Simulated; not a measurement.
# SnO: energy over two strains, part 3 of 4

A grid of calculations on SnO (Pmn2_1, No. 31; 4 atoms in the cell), to see where the energy is lowest and how it rises around there.

DFT LDA+D3(BJ), scalar-relativistic, plane waves, PAW. Earlier steps stand in the parts before.

## Step 5: Reference cell

input.yaml

```yaml
crystal:
  lattice:
    - [3.2682054414, 0.0, 0.0]
    - [0.0, 5.5625452101, 0.0]
    - [0.0, 0.0, 3.5275348367]
  atoms:
    - { symbol: Sn, position: [0.0, 0.2436854537, 0.5469867695] }
    - { symbol: Sn, position: [0.5, 0.7563145463, 0.0469867695] }
    - { symbol: O, position: [0.0, 0.8761762596, 0.7030142305] }
    - { symbol: O, position: [0.5, 0.1238237404, 0.2030142305] }
basis:
  ecutwfc: 520.0
kpoints:
  mp_grid: { grid: [8, 6, 8] }
hamiltonian:
  xc: lda
  pseudopotentials: { kind: paw, paw: { folder: soft_1 } }
  dispersion: d3bj
scf:
  occupations: { method: gaussian, width: 0.05 }
output:
  forces: true
  stress: true
  eigenvalues: true
  write_density: true
  write_potential: true
  elf: true
  volumetric_format: npy
```

On the command line:

```
$ dft run input.yaml --threads 1 --pin off --max-ram 2048MiB --backend cpu --events-out ev --progress --plain --runs-dir out
```

Output:

```text
Warning: <dir> the record states the generating functional pbe (its physics header spells it `PBE`), which answers neither for hamiltonian.xc's functional nor for the lda family's — results may be inconsistent (PPs are generated against a specific XC)
Warning: <dir> the record states the generating functional pbe (its physics header spells it `PBE`), which answers neither for hamiltonian.xc's functional nor for the lda family's — results may be inconsistent (PPs are generated against a specific XC)
Warning: the engine holds no damping parameters fitted to this dispersion correction and functional, so the run takes those fitted to pbe (hamiltonian.dispersion, under Limitations)
Warning: RAYON_NUM_THREADS=1 ignored (pool sized by the plan → 1); use --threads N
Engine: dft, aarch64-unknown-linux-gnu
Pseudopotentials: kind: paw
Pseudopotential: Sn, paw, valence charge 14, recommended cutoff 420 eV (normal), <dir>
Pseudopotential: O, paw, valence charge 6, recommended cutoff 420 eV (normal), <dir>
Functional definition: SPW92
  exchange = slater_x
  correlation = pw_c
Crystal: 4 atoms, lattice volume = 64.129 Å³
Basis set: ecut = 520 eV, 1721 PW (Γ)
Bands: 24, of which v1, the nominal top of the filled ones, is band 20 counted from 1 (19 counted from 0)
Symmetry: 4 space group operations
Space group: Pmn21 (ITA 31), of the structure as read, at distance tolerance 4.0e-5 Å
k-points: 100 of 384 (time reversal used)
Non-local potential: Sn, projectors of the file, l = 0: 2, l = 1: 2, l = 2: 2, l = 3: 1
Non-local potential: O, projectors of the file, l = 0: 2, l = 1: 2, l = 2: 1
PAW form: soft (Blöchl's): semilocal exchange-correlation on the pseudo side does not see the compensation charge
PAW frozen core: Sn, regenerated for the run's functional, and the local potential with it (the file was generated under x = pbe(κ = 0.804, μ = 0.2195149727645171), c = pbe(β = 0.06672455060314922))
PAW frozen core: O, regenerated for the run's functional, and the local potential with it (the file was generated under x = pbe(κ = 0.804, μ = 0.2195149727645171), c = pbe(β = 0.06672455060314922))
PAW one-centre angular grid: Sn, 590 points (default); XC on 64 Gauss nodes
PAW one-centre angular grid: O, 110 points (default); XC on 64 Gauss nodes
Initial density: superposition of atomic densities (chi_scale 0.1, normalization cell, long waves kept (reshape's long-wave potential 0.34 eV rms))
Initial wavefunctions: pseudopotential atomic-orbital guess
Functional: x = slater, c = lda
SCF iter   1: F=—  HF=-12871.400249 eV  |F-HF|=—  |Δ(HF+E_count)|=         —  Δρ=5.68e-2  dr2=3.43e0  ethr=3.10e-3  ⟨swp⟩=6.2  Hψ=11715  notcnv=0
preconditioner: auto → none  [insulator: Δε(μ)=0.957 eV  Ē_g=18.317 eV  σ=0.050 eV  W_gap=1.00  n_scr=16 (ndim 8)  ℏωp=29.3 eV  f_vac=0.000  D(μ)=0.00/eV (n_scr^D=0)  ε∞_Penn≈3.6]
SCF iter   2: F=—  HF=-12870.627358 eV  |F-HF|=—  |Δ(HF+E_count)|=   7.73e-1  Δρ=2.05e-2  dr2=3.26e-1  ethr=3.10e-3  ⟨swp⟩=3.0  Hψ=6003  notcnv=0
SCF iter   3: F=—  HF=-12870.554280 eV  |F-HF|=—  |Δ(HF+E_count)|=   7.31e-2  Δρ=8.65e-3  dr2=3.13e-2  ethr=8.14e-4  ⟨swp⟩=3.0  Hψ=5510  notcnv=0
SCF iter   4: F=—  HF=-12870.555516 eV  |F-HF|=—  |Δ(HF+E_count)|=   1.24e-3  Δρ=2.96e-3  dr2=3.20e-3  ethr=7.82e-5  ⟨swp⟩=3.0  Hψ=4903  notcnv=0
SCF iter   5: F=—  HF=-12870.556023 eV  |F-HF|=—  |Δ(HF+E_count)|=   5.07e-4  Δρ=3.73e-4  dr2=4.61e-5  ethr=8.00e-6  ⟨swp⟩=2.4  Hψ=4397  notcnv=0
SCF iter   6: F=—  HF=-12870.556042 eV  |F-HF|=—  |Δ(HF+E_count)|=   1.95e-5  Δρ=7.04e-5  dr2=2.29e-6  ethr=1.15e-7  ⟨swp⟩=2.8  Hψ=4435  notcnv=0
SCF iter   7: F=-12870.556042 eV  HF=-12870.556042 eV  |F-HF|=4.92e-9  |Δ(HF+E_count)|=   2.61e-8  Δρ=8.18e-6  dr2=2.15e-8  ethr=2.50e-10  ⟨swp⟩=10.1  Hψ=20879  notcnv=0
SCF 1 converged in 7 iterations: F = -12870.556042 eV  dr2 = 2.15e-8
SCF converged after 7 iterations
Free energy (F): -12870.556042 eV
Harris-Foulkes:  -12870.556042 eV  (|F-HF|=4.92e-9)
Internal energy: -12870.556042 eV  (E = F + TS)
E sigma→0 (E₀):  -12870.556042 eV
Fermi energy:    10.783094 eV
--- Per-component energies (eV) ---
  E_band       = -147.950259
  E_kinetic    = 674.579562
  E_local      = -2737.107028  (includes V_loc(G=0)·N_el)
  E_nonlocal   = 409.092130
  E_hartree    = 1293.874839
  E_xc         = -392.058479
  E_vxc        = -344.806936  (∫ρ·V_xc dr)
  E_paw        = -8753.047524  (= ΣΔE_a)
  E_vpaw       = -737.461752  (= ΣTr[D̂ρ^β])
  E_aug_tail   = 0.000566  (compensation charges beyond the density's cutoff)
  E_ewald      = -3365.901506
  E_disp       = -1.032228  (pairwise vdW)
  E_core_change = 1.043625  (= ΣΔE_core)
  E_smearing   = -0.000000  (= −TS)
  E_closure    = -0.000000  (closes the sum)
  Σ components = -12870.556042   (vs F -12870.556042, Δ=0.00e0)
--- Forces (eV/Å), atoms counted from 1 ---
  atom   1  Sn     0.00000000     0.00426199     0.00397332
  atom   2  Sn     0.00000000    -0.00426199     0.00397332
  atom   3  O     -0.00000000     0.00412422    -0.00402071
  atom   4  O     -0.00000000    -0.00412422    -0.00402071
  max |Σ_I F_I| component: 9.48e-5 eV/Å
--- Stress (GPa, compression-positive) ---
       -0.033084      -0.000000      -0.000000
       -0.000000      -0.020229      -0.000000
       -0.000000      -0.000000      -0.023531
  P = ⅓ Tr σ = -0.0256 GPa (-0.256 kbar)
--- Band table (eV; the first three rows and the last of 100) ---
  k-point 0: bands = ["-11.1183", "-10.7555", "-10.7056", "-10.5900", "-10.5881", "-10.5585", "-10.5257", "-10.5248", "-10.4400", "-10.4346", "-9.2436", "-6.7741", "2.6084", "3.2842", "5.6658", "5.6845", "5.9831", "7.2907", "7.6689", "10.2785", "13.5413", "14.3211", "16.9977", "17.4069"]
  k-point 1: bands = ["-11.1091", "-10.7708", "-10.6900", "-10.5961", "-10.5925", "-10.5666", "-10.5243", "-10.5202", "-10.4526", "-10.4374", "-9.1162", "-6.8375", "2.5027", "3.3797", "5.2811", "5.7610", "6.1038", "7.2788", "8.0017", "10.0835", "13.7277", "13.8807", "16.4395", "17.0605"]
  k-point 2: bands = ["-11.0819", "-10.8246", "-10.6537", "-10.6028", "-10.5996", "-10.5844", "-10.5199", "-10.5077", "-10.4699", "-10.4455", "-8.7803", "-7.0349", "2.3163", "3.4498", "4.8023", "6.0237", "6.3500", "7.2174", "8.5025", "9.5322", "13.0832", "13.9838", "15.1342", "17.1982"]
  k-point 99: bands = ["-11.1598", "-11.1598", "-10.6217", "-10.6217", "-10.5351", "-10.5351", "-10.5034", "-10.5034", "-10.4404", "-10.4404", "-7.0690", "-7.0690", "2.6463", "2.6463", "5.3188", "5.3188", "5.7251", "5.7251", "9.5345", "9.5345", "12.3896", "12.3896", "14.5274", "14.5274"]
```

Wall time 53 s (1 thread of Arm Neoverse N1, shared host); peak memory 0.39 GiB.

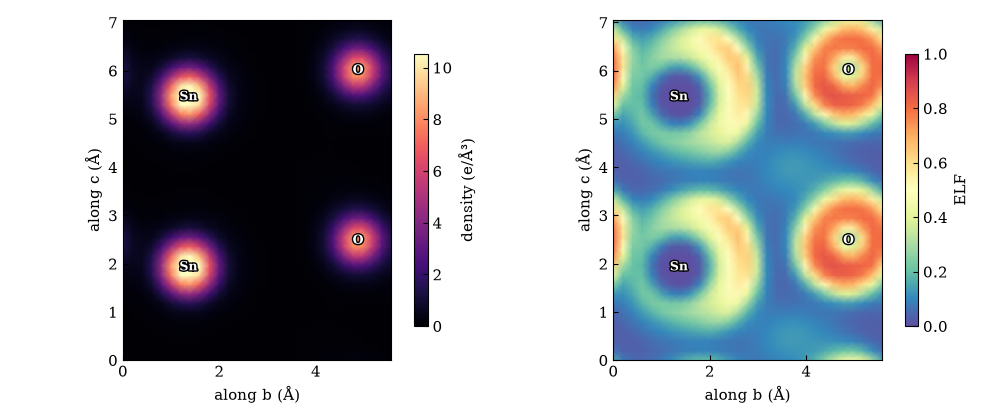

Density (left) and ELF (right) in a lattice plane of the grid's cell (edges 5.56 and 3.53 Å, at 0.000 of the third edge), which holds Sn and O. Only atoms in the plane are labelled; the density scale stops at 10.53 e/Å³. Both are smooth fields of the valence electrons: close to the nuclei they are not physical.

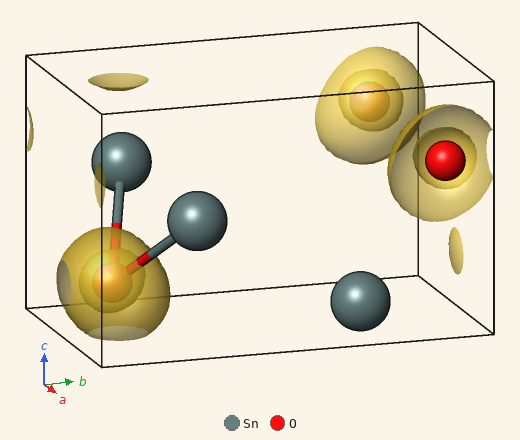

Surface of ELF = 0.76, drawn in one cell.

The highest ELF values outside the cores: 0.86 beside O, off the lines to its neighbours, 0.6 Å from O; 0.82 in the shell around O, 0.6 Å from O; 0.67 beside Sn, off the lines to its neighbours, 1.4 Å from Sn.

## Step 6: Setting up the map

The energy is mapped over two homogeneous strains (x along [1 0 0], y along [0 1 0], z along [0 0 1] of the conventional cell).

- engineering shear strain xy: 5 values from −8 to 8 %
- equal normal strain along x and y: 5 values from −11.0 to 11.0 %

Nothing else is relaxed (fractional coordinates fixed). Energies count from the relaxed crystal. Points are written as (first, second).

Below, 8 of the grid's runs; all are launched alike.

## Step 7: Point (−8 %, −11.0 %)

Edit input.yaml of step 5 so:

```diff
@@ -2,4 +2,4 @@
   lattice:
-    - [3.2682054414, 0.0, 0.0]
-    - [0.0, 5.5625452101, 0.0]
+    - [2.9087028428, -0.1307282177, 0.0]
+    - [-0.2225018084, 4.950665237, 0.0]
     - [0.0, 0.0, 3.5275348367]
@@ -24,5 +24 @@
   eigenvalues: true
-  write_density: true
-  write_potential: true
-  elf: true
-  volumetric_format: npy
```

On the command line:

```
$ dft run input.yaml --threads 1 --pin off --max-ram 2048MiB --backend cpu --events-out ev --progress --plain --runs-dir out
```

Output, shortened:

```text
Warning: <dir> the record states the generating functional pbe (its physics header spells it `PBE`), which answers neither for hamiltonian.xc's functional nor for the lda family's — results may be inconsistent (PPs are generated against a specific XC)
[...]
Warning: the engine holds no damping parameters fitted to this dispersion correction and functional, so the run takes those fitted to pbe (hamiltonian.dispersion, under Limitations)
Warning: RAYON_NUM_THREADS=1 ignored (pool sized by the plan → 1); use --threads N
[...]
[... 2 set-up lines as earlier in the session ...]
[...]
SCF converged after 7 iterations
Free energy (F): -12868.638014 eV
[...]
E sigma→0 (E₀):  -12868.638014 eV
Fermi energy:    15.027680 eV
[...]
--- Forces (eV/Å), atoms counted from 1 ---
  atom   1  Sn     0.89203778     5.58737886     1.15585466
  atom   2  Sn    -0.89203778    -5.58737886     1.15585466
  atom   3  O      0.44206333    -1.64879391    -1.15594416
  atom   4  O     -0.44206333     1.64879391    -1.15594416
[...]
--- Stress (GPa, compression-positive) ---
       49.205046       3.297921       0.000000
        3.297918      59.819914       0.000000
        0.000000       0.000000      39.570154
  P = ⅓ Tr σ = 49.5317 GPa (495.317 kbar)
--- Band table (eV; the first three rows and the last of 130) ---
[... band rows left out ...]
[...]
```

It took 41 s on 1 thread of Arm Neoverse N1, shared host; peak memory 0.45 GiB.

On the map this point reads 480 meV/atom.

## Step 8: A run with other settings

Edit input.yaml of step 7 so:

```diff
@@ -2,5 +2,5 @@
   lattice:
-    - [2.9087028428, -0.1307282177, 0.0]
-    - [-0.2225018084, 4.950665237, 0.0]
-    - [0.0, 0.0, 3.5275348367]
+    - [2.32696227, -0.10458257, 0.0]
+    - [-0.17800145, 3.96053219, 0.0]
+    - [0.0, 0.0, 2.82202787]
   atoms:
@@ -20,5 +20,6 @@
   occupations: { method: gaussian, width: 0.05 }
+  max_iter: 75
 output:
   forces: true
+  eigenvalues: true
   stress: true
-  eigenvalues: true
```

On the command line:

```
$ dft run input.yaml --threads 1 --pin off --max-ram 2048MiB --backend cpu --events-out ev --progress --plain --runs-dir out
```

Output, shortened:

```text
Warning: <dir> the record states the generating functional pbe (its physics header spells it `PBE`), which answers neither for hamiltonian.xc's functional nor for the lda family's — results may be inconsistent (PPs are generated against a specific XC)
[...]
Warning: the engine holds no damping parameters fitted to this dispersion correction and functional, so the run takes those fitted to pbe (hamiltonian.dispersion, under Limitations)
Warning: RAYON_NUM_THREADS=1 ignored (pool sized by the plan → 1); use --threads N
[...]
[... 2 set-up lines as earlier in the session ...]
[...]
SCF converged after 8 iterations
Free energy (F): -12828.310497 eV
[...]
E sigma→0 (E₀):  -12828.310497 eV
Fermi energy:    35.251139 eV
[...]
--- Forces (eV/Å), atoms counted from 1 ---
  atom   1  Sn     3.83819373    44.42094820    14.05764622
  atom   2  Sn    -3.83819373   -44.42094820    14.05764622
  atom   3  O      4.26344360   -12.52623193   -14.05765433
  atom   4  O     -4.26344360    12.52623193   -14.05765433
[...]
--- Stress (GPa, compression-positive) ---
      802.345865       2.276109       0.000000
        2.276096     850.415286       0.000000
        0.000000       0.000000     667.606036
  P = ⅓ Tr σ = 773.4557 GPa (7734.557 kbar)
--- Band table (eV; the first three rows and the last of 130) ---
[... band rows left out ...]
[...]
```

Wall time 29 s (1 thread of Arm Neoverse N1, shared host); peak memory 0.36 GiB.

## Step 9: Checking the result

The program finished normally, with warnings (dispersion damping borrowed, pseudo functional mismatch). It gives a pressure of 773 GPa and a largest force of 46.8 eV/Å, far from the sound run.

All distances are much too short, so cores begin to overlap. The shortest distance in the input is 1.52 Å, between atoms 1 (Sn) and 3 (O).

Fix: use the intended lattice or bond lengths.

| run | ending | energy change | pressure (GPa) | gap (eV) | force (eV/Å) | cycles | time |
| --- | --- | --- | --- | --- | --- | --- | --- |
| step 7 | converged | 0 | 49.5 | 0.65 | 5.77 | 7 | 41 s |
| altered | converged | +10.08 eV/atom | 773.5 | 0.49 | 46.75 | 8 | 29 s |

Changing the structure moves the energy by +10.08 eV/atom, and the pressure goes from 49.5 to 773.5 GPa, the gap on the mesh goes from 0.65 to 0.49 eV and the largest force goes from 5.77 to 46.75 eV/Å. Cost: 8 SCF cycles against 7.

## Step 10: Point (−8 %, 0.0 %)

Edit input.yaml of step 7 so:

```diff
@@ -2,4 +2,4 @@
   lattice:
-    - [2.9087028428, -0.1307282177, 0.0]
-    - [-0.2225018084, 4.950665237, 0.0]
+    - [3.2682054414, -0.1307282177, 0.0]
+    - [-0.2225018084, 5.5625452101, 0.0]
     - [0.0, 0.0, 3.5275348367]
```

On the command line:

```
$ dft run input.yaml --threads 1 --pin off --max-ram 2048MiB --backend cpu --events-out ev --progress --plain --runs-dir out
```

Output, shortened:

```text
[...]
SCF converged after 7 iterations
Free energy (F): -12870.503464 eV
[...]
E sigma→0 (E₀):  -12870.503464 eV
Fermi energy:    10.816450 eV
[...]
--- Forces (eV/Å), atoms counted from 1 ---
  atom   1  Sn     0.35306481     0.05317800     0.04580231
  atom   2  Sn    -0.35306481    -0.05317800     0.04580231
  atom   3  O     -0.12095180    -0.00310223    -0.04593151
  atom   4  O      0.12095180     0.00310223    -0.04593151
[...]
--- Stress (GPa, compression-positive) ---
        0.225565       3.274401       0.000000
        3.274400       0.198401       0.000000
        0.000000       0.000000       0.595674
  P = ⅓ Tr σ = 0.3399 GPa (3.399 kbar)
--- Band table (eV; the first three rows and the last of 130) ---
[... band rows left out ...]
[...]
```

Run time: 56 s. Hardware: 1 thread of Arm Neoverse N1, shared host; peak memory 0.49 GiB.

On the map this point reads 13 meV/atom.

## Step 11: Point (0 %, 11.0 %)

Edit input.yaml of step 10 so:

```diff
@@ -2,4 +2,4 @@
   lattice:
-    - [3.2682054414, -0.1307282177, 0.0]
-    - [-0.2225018084, 5.5625452101, 0.0]
+    - [3.62770804, 0.0, 0.0]
+    - [0.0, 6.1744251832, 0.0]
     - [0.0, 0.0, 3.5275348367]
@@ -24 +24,5 @@
   eigenvalues: true
+  write_density: true
+  write_potential: true
+  elf: true
+  volumetric_format: npy
```

On the command line:

```
$ dft run input.yaml --threads 1 --pin off --max-ram 2048MiB --backend cpu --events-out ev --progress --plain --runs-dir out
```

Output:

```text
Warning: <dir> the record states the generating functional pbe (its physics header spells it `PBE`), which answers neither for hamiltonian.xc's functional nor for the lda family's — results may be inconsistent (PPs are generated against a specific XC)
Warning: <dir> the record states the generating functional pbe (its physics header spells it `PBE`), which answers neither for hamiltonian.xc's functional nor for the lda family's — results may be inconsistent (PPs are generated against a specific XC)
Warning: the engine holds no damping parameters fitted to this dispersion correction and functional, so the run takes those fitted to pbe (hamiltonian.dispersion, under Limitations)
Warning: RAYON_NUM_THREADS=1 ignored (pool sized by the plan → 1); use --threads N
[... 7 set-up lines as earlier in the session ...]
Crystal: 4 atoms, lattice volume = 79.013 Å³
Basis set: ecut = 520 eV, 2131 PW (Γ)
Bands: 24, of which v1, the nominal top of the filled ones, is band 20 counted from 1 (19 counted from 0)
[... 2 set-up lines as earlier in the session ...]
k-points: 100 of 384 (time reversal used)
[... 7 set-up lines as earlier in the session ...]
Initial density: superposition of atomic densities (chi_scale 0.1, normalization cell, long waves kept (reshape's long-wave potential 0.50 eV rms))
[... 2 set-up lines as earlier in the session ...]
SCF iter   1: F=—  HF=-12870.364426 eV  |F-HF|=—  |Δ(HF+E_count)|=         —  Δρ=6.66e-2  dr2=4.53e0  ethr=3.10e-3  ⟨swp⟩=6.0  Hψ=11539  notcnv=0
preconditioner: auto → none  [insulator: Δε(μ)=0.796 eV  Ē_g=17.245 eV  σ=0.050 eV  W_gap=1.00  n_scr=16 (ndim 8)  ℏωp=26.4 eV  f_vac=0.000  D(μ)=0.00/eV (n_scr^D=0)  ε∞_Penn≈3.3]
SCF iter   2: F=—  HF=-12869.575218 eV  |F-HF|=—  |Δ(HF+E_count)|=   7.89e-1  Δρ=1.85e-2  dr2=3.42e-1  ethr=3.10e-3  ⟨swp⟩=3.0  Hψ=6000  notcnv=0
SCF iter   3: F=—  HF=-12869.497090 eV  |F-HF|=—  |Δ(HF+E_count)|=   7.81e-2  Δρ=7.47e-3  dr2=3.97e-2  ethr=8.56e-4  ⟨swp⟩=3.0  Hψ=5295  notcnv=0
SCF iter   4: F=—  HF=-12869.494050 eV  |F-HF|=—  |Δ(HF+E_count)|=   3.04e-3  Δρ=3.23e-3  dr2=4.34e-3  ethr=9.92e-5  ⟨swp⟩=3.0  Hψ=4767  notcnv=0
SCF iter   5: F=—  HF=-12869.494895 eV  |F-HF|=—  |Δ(HF+E_count)|=   8.45e-4  Δρ=6.93e-4  dr2=2.11e-4  ethr=1.08e-5  ⟨swp⟩=1.1  Hψ=2537  notcnv=0
SCF iter   6: F=—  HF=-12869.494946 eV  |F-HF|=—  |Δ(HF+E_count)|=   5.08e-5  Δρ=1.01e-4  dr2=7.08e-6  ethr=5.28e-7  ⟨swp⟩=2.6  Hψ=4232  notcnv=0
SCF iter   7: F=—  HF=-12869.494950 eV  |F-HF|=—  |Δ(HF+E_count)|=   3.56e-6  Δρ=1.13e-5  dr2=6.10e-8  ethr=2.50e-10  ⟨swp⟩=10.0  Hψ=20731  notcnv=0
SCF iter   8: F=-12869.494950 eV  HF=-12869.494950 eV  |F-HF|=9.84e-10  |Δ(HF+E_count)|=   1.46e-8  Δρ=1.51e-6  dr2=1.49e-9  ethr=1.53e-10  ⟨swp⟩=7.0  Hψ=16449  notcnv=0
SCF 1 converged in 8 iterations: F = -12869.494950 eV  dr2 = 1.49e-9
SCF converged after 8 iterations
Free energy (F): -12869.494950 eV
Harris-Foulkes:  -12869.494950 eV  (|F-HF|=9.84e-10)
Internal energy: -12869.494950 eV  (E = F + TS)
E sigma→0 (E₀):  -12869.494950 eV
Fermi energy:    7.489268 eV
--- Per-component energies (eV) ---
  E_band       = -250.255118
  E_kinetic    = 660.050487
  E_local      = -3077.939271  (includes V_loc(G=0)·N_el)
  E_nonlocal   = 406.729704
  E_hartree    = 1416.341714
  E_xc         = -387.185333
  E_vxc        = -338.416990  (∫ρ·V_xc dr)
  E_paw        = -8749.863441  (= ΣΔE_a)
  E_vpaw       = -733.364578  (= ΣTr[D̂ρ^β])
  E_aug_tail   = 0.000584  (compensation charges beyond the density's cutoff)
  E_ewald      = -3137.829102
  E_disp       = -0.843916  (pairwise vdW)
  E_core_change = 1.043625  (= ΣΔE_core)
  E_smearing   = -0.000000  (= −TS)
  E_closure    = 0.000000  (closes the sum)
  Σ components = -12869.494950   (vs F -12869.494950, Δ=0.00e0)
--- Forces (eV/Å), atoms counted from 1 ---
  atom   1  Sn    -0.00000000    -2.49320897    -0.49610622
  atom   2  Sn    -0.00000000     2.49320897    -0.49610622
  atom   3  O      0.00000000     0.16006781     0.49611714
  atom   4  O      0.00000000    -0.16006781     0.49611714
  max |Σ_I F_I| component: 2.18e-5 eV/Å
--- Stress (GPa, compression-positive) ---
      -19.357025      -0.000000      -0.000000
       -0.000000     -18.666955      -0.000000
       -0.000000      -0.000000     -10.133411
  P = ⅓ Tr σ = -16.0525 GPa (-160.525 kbar)
--- Band table (eV; the first three rows and the last of 100) ---
  k-point 0: bands = ["-13.7577", "-13.7208", "-13.7034", "-13.6195", "-13.6105", "-13.6055", "-13.5731", "-13.5633", "-13.5490", "-13.5252", "-10.3822", "-9.0362", "0.5383", "0.8064", "3.5421", "3.5649", "4.5671", "4.9403", "5.6969", "6.9842", "9.5712", "11.6225", "12.7776", "13.2039"]
  k-point 1: bands = ["-13.7561", "-13.7122", "-13.6883", "-13.6237", "-13.6153", "-13.6086", "-13.5746", "-13.5615", "-13.5525", "-13.5263", "-10.3102", "-9.0596", "0.5336", "0.8813", "3.3620", "3.6584", "4.5422", "4.9490", "5.8309", "6.8829", "9.7396", "10.9200", "12.6492", "12.9426"]
  k-point 2: bands = ["-13.7492", "-13.6984", "-13.6538", "-13.6337", "-13.6273", "-13.6132", "-13.5768", "-13.5589", "-13.5566", "-13.5296", "-10.1109", "-9.1404", "0.5298", "1.0042", "3.1224", "3.9151", "4.5239", "4.9419", "6.0855", "6.5636", "9.6875", "9.9733", "11.1926", "13.1361"]
  k-point 99: bands = ["-13.7831", "-13.7831", "-13.6361", "-13.6361", "-13.5945", "-13.5945", "-13.5724", "-13.5724", "-13.5266", "-13.5266", "-9.2058", "-9.2058", "1.0664", "1.0664", "3.4076", "3.4076", "3.7010", "3.7010", "6.1683", "6.1683", "9.2394", "9.2394", "10.8260", "10.8260"]
```

Run time: 73 s. Hardware: 1 thread of Arm Neoverse N1, shared host; peak memory 0.42 GiB.

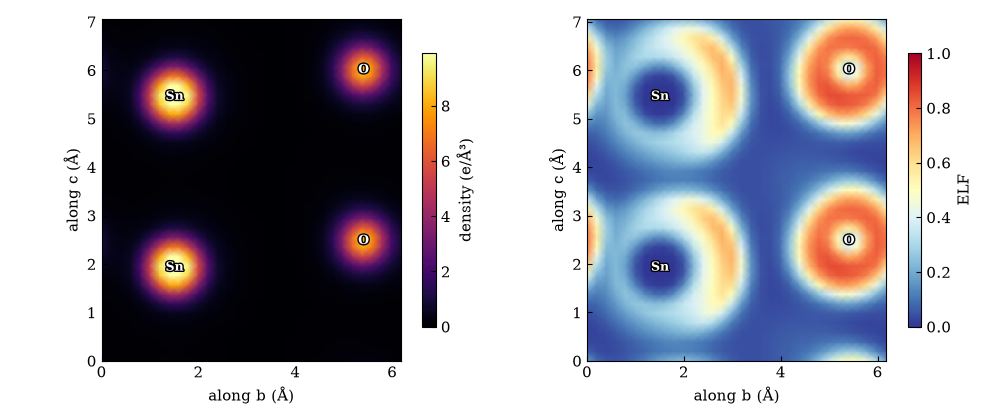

Density (left) and ELF (right) in a lattice plane of the grid's cell (edges 6.17 and 3.53 Å, at 0.000 of the third edge), which holds Sn and O. Only atoms in the plane are labelled; the density scale stops at 9.90 e/Å³. Both are smooth fields of the valence electrons: close to the nuclei they are not physical.

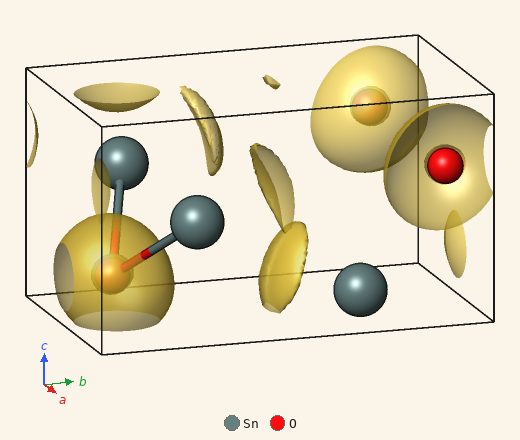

Surface of ELF = 0.64, drawn in one cell.

Outside the cores ELF peaks at 0.85 in the shell around O, 0.6 Å from O; 0.70 beside Sn, off the lines to its neighbours, 1.4 Å from Sn.

On the map this point reads 265 meV/atom.

[end of part 3 of 4]
